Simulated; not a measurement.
## Single-point calculation of CH₃BMgSi

- system: CH₃BMgSi
- method: RKS B3LYP-D4/def2-TZVPP

The geometry comes from this level: PBE0-D4/def2-TZVP.

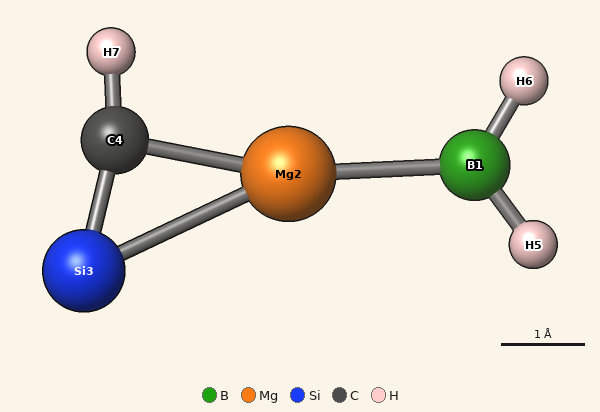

Fig. 1: The structure (ball-and-stick view, seen at a tilt; atoms are numbered from 1 in the order of the input). Sticks mark near contacts. Bond lengths as drawn: B–H 1.20 Å, B–Mg 2.27 Å, C–H 1.09 Å, C–Mg 2.15 Å, C–Si 1.65 Å and Mg–Si 2.78 Å.

The input:
```yaml
crystal:
  periodic: [false, false, false]
  atoms:
    - {symbol: B, position_ang: [-0.925505, 1.643282, 0.087216]}
    - {symbol: Mg, position_ang: [0.101823, -0.357226, -0.246954]}
    - {symbol: Si, position_ang: [0.592188, -2.818889, -1.433583]}
    - {symbol: C, position_ang: [1.365278, -2.096077, -0.162960]}
    - {symbol: H, position_ang: [-1.855925, 2.024174, -0.572652]}
    - {symbol: H, position_ang: [-0.594345, 2.423956, 0.940113]}
    - {symbol: H, position_ang: [2.032826, -1.872024, 0.662921]}
basis:
  gaussian: {orbitals: def2-TZVPP}
hamiltonian: {xc: {name: B3LYP}, dispersion: d4}
```

Machine: 2 threads of AMD EPYC, 15 GiB of memory available, shared host.

Launched with:
```bash
dft run in.yaml --threads 2 --pin off --events-out ev --progress --plain --max-ram 4352MiB
```

The program's output:
```
Functional definition: B3LYP
  name "B3LYP"
  cite "Stephens, Devlin, Chabalowski & Frisch, J. Phys. Chem. 98, 11623 (1994) doi:10.1021/j100096a001"
  cite "Becke, Phys. Rev. A 38, 3098 (1988) doi:10.1103/PhysRevA.38.3098"
  cite "Lee, Yang & Parr, Phys. Rev. B 37, 785 (1988) doi:10.1103/PhysRevB.37.785"
  cite "Vosko, Wilk & Nusair, Can. J. Phys. 58, 1200 (1980) doi:10.1139/p80-159"
  parameter a0 = 0.2
  parameter ax = 0.72
  parameter ac = 0.81
  exchange = (1 - a0 - ax)*slater_x + ax*b88_x + a0*exact_x
  correlation = (1 - ac)*vwn_rpa_c + ac*lyp_c
1105 factors; their error is unknown
mean field evaluation 1: about -15066.9909 eV, gradient 7.8e1 eV
mean field evaluation 2: about -15014.8859 eV, gradient 1.2e2 eV
mean field evaluation 4: about -15082.2234 eV, gradient 1.5e1 eV
mean field evaluation 8: about -15082.9010 eV, gradient 7.6e-2 eV
mean field evaluation 16: about -15082.9218 eV, gradient 2.4e-5 eV
mean field -15082.92179947 eV, -554.2871525591 hartree, gradient 2.4e-5 eV, S^2 0.000000; 0 other end points of the search recorded, 0 dependent functions left out
reference -15082.92207851 eV, -554.2871628134 hartree; 20, 20 occupied and 158, 158 virtual orbitals, 1105 factors
Total energy: -15083.13332106 eV, -554.2949258340 hartree
```

Summary:

- outcome: converged
- total energy: −15083.1333 eV
- mean-field energy: −15082.9221 eV
- dispersion energy: −0.2112 eV
- SCF solution under orbital rotations: stable
- wall time: 0.9 s (CPU time 1.7 s)
- peak memory: 0.29 GiB
